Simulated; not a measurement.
# Electron bands of RbCaH₃

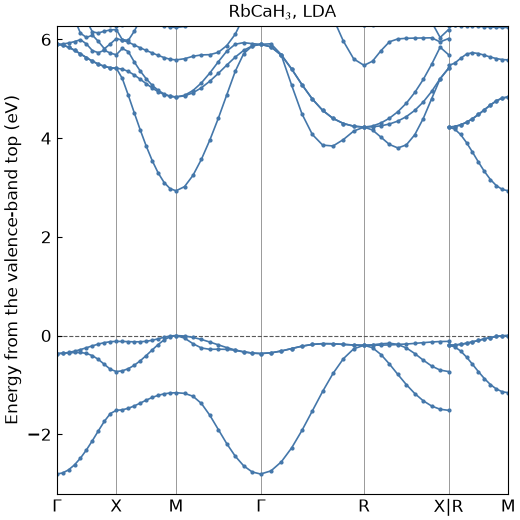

RbCaH₃, cubic, space group Pm3̄m (No. 221), with a = 4.547 Å. These bands were computed with LDA (a plane-wave cutoff of 420 eV and 4 × 4 × 4 k-points). Dots are the computed points. Zero is the top of the valence band.

Both band edges lie at M on this path. The gap is 2.93 eV and direct on this path, to within 0.01 eV. The uppermost set of filled bands, three in number, spans 2.8 eV on these lines. LDA as a rule gives too small a gap, so the measured one is probably larger.

| point | highest filled (eV) | lowest empty (eV) | difference (eV) |
| --- | --- | --- | --- |
| Γ | −0.36 | 5.90 | 6.26 |
| X | −0.12 | 5.42 | 5.53 |
| M | 0.00 | 2.93 | 2.93 |
| R | −0.20 | 4.22 | 4.42 |

Run time: 4.1 s on 4 threads of Arm Neoverse V1, shared host (SCF and bands, LDA, RbCaH3, 5 atoms, k-mesh 4×4×4, cutoff 420 eV).
